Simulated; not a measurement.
System: Na on a slab of content TiGe₂.

The given structure:
```xyz
12
Lattice="4.9860 0.0000 0.0000 -2.4930 4.2550 0.0000 0.0000 0.0000 23.5528" Properties=species:S:1:pos:R:3 pbc="T T T"
Ti   -1.2465    2.1275    8.5000
Ge    1.2465    3.5583    8.5000
Ge    1.2465    0.6967    8.5000
Ti    2.4930    0.0000   10.6843
Ge    2.4930    2.8242   10.6843
Ge    0.0000    1.4308   10.6843
Ti    1.2465    2.1275   12.8707
Ge   -1.2012    3.5338   12.9397
Ge    3.6942    0.7212   12.9397
Ti    0.0000    0.0000   15.0347
Ge    0.0793    2.8346   15.2193
Ge    2.4137    1.4204   15.2193
```

One of the inputs:
```
crystal:
  lattice:
    - [4.9859614386, 0.0, 0.0]
    - [-2.4929807193, 4.2549603205, 0.0]
    - [0.0, 0.0, 25.5528241646]
  atoms:
    - { symbol: Ti, position: [0.0, 0.5, 0.3326442488] }
    - { symbol: Ge, position: [0.6681323723, 0.8362647446, 0.3326442488] }
    - { symbol: Ge, position: [0.3318676277, 0.1637352554, 0.3326442488] }
    - { symbol: Ti, position: [0.5, 0.0, 0.4181250046] }
    - { symbol: Ge, position: [0.8318676277, 0.6637352554, 0.4181250046] }
    - { symbol: Ge, position: [0.1681323723, 0.3362647446, 0.4181250046] }
    - { symbol: Ti, position: [0.5, 0.5, 0.5036894951] }
    - { symbol: Ge, position: [0.1743345853, 0.8305030838, 0.5063885766] }
    - { symbol: Ge, position: [0.8256654147, 0.1694969162, 0.5063885766] }
    - { symbol: Ti, position: [0.0, 0.0, 0.5883759974] }
    - { symbol: Ge, position: [0.3490027162, 0.6661924696, 0.5956050622] }
    - { symbol: Ge, position: [0.6509972838, 0.3338075304, 0.5956050622] }
    - { symbol: Na, position: [0.3490027162, 0.6661924696, 0.7075300683] }
basis:
  ecutwfc: 420
kpoints:
  mp_grid: { grid: [7, 7, 1] }
hamiltonian:
  xc: pbe
  dispersion: d3bj
scf:
  occupations: { method: gaussian, width: 0.1 }
output:
  forces: true
  eigenvalues: true
  write_density: true
  write_potential: true
  elf: true
  volumetric_format: npy
relax:
  adjacent_minimum: "off"
  f_tol: 0.03
  max_steps: 70
  constraints: [{ sites: [0, 1, 2, 3, 4, 5] }]
efield:
  axis: 3
  dipole_correction: true
  ramp_width: 0.04
```

Command:
```bash
dft run input.yaml --threads 2 --pin off --max-ram 5120MiB --backend cpu --events-out ev --progress --plain --runs-dir out
```

How it was computed, with an electronic-structure code: adsorption at several starting sites on a slab cut from the named crystal, one adsorbate a surface cell, the lower planes held, the adsorption energy counts from the clean slab and the free, spin-polarised adsorbate, negative where bound, plane waves with PAW datasets, Γ-centred k mesh. Level: PBE with D3(BJ), no spin polarisation.

```csv
setting,value
crystal formula,TiGe2
crystal space group number,70
Miller index h,0
Miller index k,1
Miller index l,0
top plane,TiGe2
bottom plane,TiGe2
planes,4
surface cell,"(1, 1)"
slab thickness as cut,6.55 Å
vacuum,17 Å
surface area,21.21 Å²
wave cutoff,420 eV
k mesh,7×7×1
occupations,Gaussian
smearing width,0.1 eV
boundary,dipole corrected
adsorbate,Na
```

Sites are named by a rule of distances and placed in fractions of the cell vectors a and b; the slab's top layers relax too; key: 1 = top site at (0.35, 0.67); 2 = hollow site at (0.00, 0.33).

Describe the result: the adsorption energy of each starting site.

The adsorbate slid sideways from no. 1 (by 1.4 Å) and no. 2 (by 0.8 Å). Among these starts the lowest is no. 2, at −1.525 eV; no. 1 is 0.005 eV higher. The height over highest slab atom, in Å, is 2.606 for no. 1 and 2.491 for no. 2. The lateral move, in Å, is 1.37 for no. 1 and 0.82 for no. 2. The dipole change, in e Å, is 0.189 for no. 1 and 0.193 for no. 2.

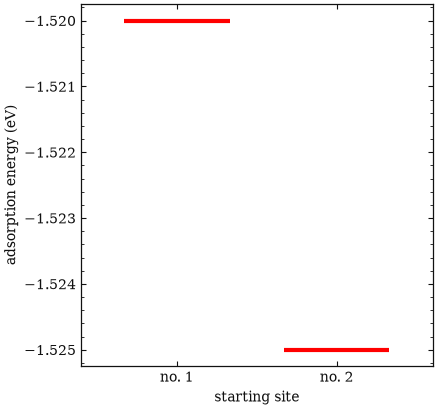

Limits of the calculation: xc potential rough in thin density.

Run times: 3 timed runs behind this (PBE+D3(BJ) relaxation; inputs of 12 to 13 atoms) took 4.4 to 25 min of wall time each, on 2 threads of Arm Neoverse V1 or Intel Xeon Platinum 8488C (Sapphire Rapids). The hosts were shared with other jobs. The program was a development build.
